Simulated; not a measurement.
# Geometry relaxation, with input and output: H2

The run: geometry relaxation of H2. Method and program: RKS PBE0-D4/def2-TZVP.

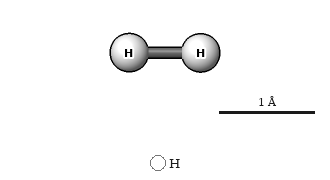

Figure 1. The input geometry (ball-and-stick view, seen on its broad side).

## Results in brief

| quantity | value |
| --- | --- |
| outcome | converged |
| total energy | −31.7903 eV |
| mean-field energy | −31.7887 eV |
| dispersion energy | −0.0016 eV |
| SCF solution under orbital rotations | stable |
| largest force (length of the vector) at the end | 0.003 eV/Å |
| dipole moment | 0.00 D |
| hardware | 4 threads of Intel Xeon @ 2.50GHz, 180 GiB of memory available, shared host |
| peak memory | 0.49 GiB |

## The input
```yaml
crystal:
  periodic: [false, false, false]
  atoms:
    - {symbol: H, position_ang: [0.925578, 1.087586, 1.537261]}
    - {symbol: H, position_ang: [1.452373, 0.552417, 1.497262]}
basis:
  gaussian: {orbitals: def2-TZVP}
hamiltonian: {xc: pbe0, dispersion: d4}
relax: {f_tol: 0.005, max_steps: 200}
```

Launch command:
```bash
dft run in.yaml --threads 4 --pin off --events-out ev --progress --plain --max-ram 9574MiB
```

## Output
```
Functional definition: PBE0
  name "PBE0"
  cite "Adamo & Barone, J. Chem. Phys. 110, 6158 (1999) doi:10.1063/1.478522"
  cite "Perdew, Burke & Ernzerhof, Phys. Rev. Lett. 77, 3865 (1996) doi:10.1103/PhysRevLett.77.3865"
  parent pbe
  parameter a = 0.25
  parameter kappa = 0.804
  parameter beta = 0.06672455060314922
  exchange = (1 - a)*pbe_x(kappa = kappa, mu = beta*pi^2/3) + a*exact_x
  correlation = pbe_c(beta = beta)
88 factors; their error is unknown
mean field evaluation 1: about -31.7054 eV, gradient 5.0e0 eV
mean field evaluation 2: about -31.7882 eV, gradient 7.2e-1 eV
mean field evaluation 4: about -31.7880 eV, gradient 5.9e-2 eV
mean field evaluation 8: about -31.7880 eV, gradient 1.7e-5 eV
mean field -31.78803123 eV, -1.1681886009 hartree, gradient 1.7e-5 eV, S^2 0.000000; 0 other end points of the search recorded, 0 dependent functions left out
the calculation of the forces begins
reference -31.78804713 eV, -1.1681891853 hartree; 1, 1 occupied and 11, 11 virtual orbitals, 88 factors
relax step   1: F+E_penalty+E_count = -31.78963996 eV  Δ(F+E_penalty+E_count) = +0.000e0 eV  max|allowed force component| = 1.487e-1 eV/Å  Δτ_max = 0.0000 Å  (15 SCF iters, accepted)
these checks for a lower state are left out or cut short: starts, cluster_reference, orbital_swaps, neighbouring_geometries, increment
88 factors; their error is unknown
mean field evaluation 16: about -31.7887 eV, gradient 8.2e-6 eV
mean field -31.78865261 eV, -1.1682114363 hartree, gradient 8.2e-6 eV, S^2 0.000000; 0 other end points of the search recorded, 0 dependent functions left out
the calculation of the forces begins
reference -31.78866847 eV, -1.1682120192 hartree; 1, 1 occupied and 11, 11 virtual orbitals, 88 factors
relax step   2: F+E_penalty+E_count = -31.79025918 eV  Δ(F+E_penalty+E_count) = -6.192e-4 eV  max|allowed force component| = 2.117e-3 eV/Å  Δτ_max = 0.0029 Å  (18 SCF iters, accepted)
88 factors; their error is unknown
mean field -31.78865261 eV, -1.1682114363 hartree, gradient 8.1e-6 eV, S^2 0.000000; 1 other end points of the search recorded, 0 dependent functions left out
the calculation of the forces begins
reference -31.78866847 eV, -1.1682120192 hartree; 1, 1 occupied and 11, 11 virtual orbitals, 88 factors
Total energy: -31.79027504 eV, -1.1682710595 hartree
Atom 0 at     0.927613     1.085518     1.537106 Å, force     0.002084    -0.002117    -0.000158 eV/Å
Atom 1 at     1.450338     0.554485     1.497417 Å, force    -0.002084     0.002117     0.000158 eV/Å
Dipole moment:    -0.000000     0.000000     0.000000 e Å
```

## Trajectory as extended XYZ (Å, eV, eV/Å), 2 frames, from step=1 to step=2
```
2
Properties=species:S:1:pos:R:3:forces:R:3 step=1 energy=-31.78964
H     0.9256    1.0876    1.5373    0.1463  -0.1487  -0.0111
H     1.4524    0.5524    1.4973   -0.1463   0.1487   0.0111
2
Properties=species:S:1:pos:R:3:forces:R:3 step=2 energy=-31.79026
H     0.9276    1.0855    1.5371    0.0021  -0.0021  -0.0002
H     1.4503    0.5545    1.4974   -0.0021   0.0021   0.0002
```

Run time: the PBE0-D4/def2-TZVP relaxation behind this (2 atoms in its input) took 0.3 s of wall time on 4 threads of Intel Xeon at 2.5 GHz. The machine was shared with other jobs. The program was a development build.
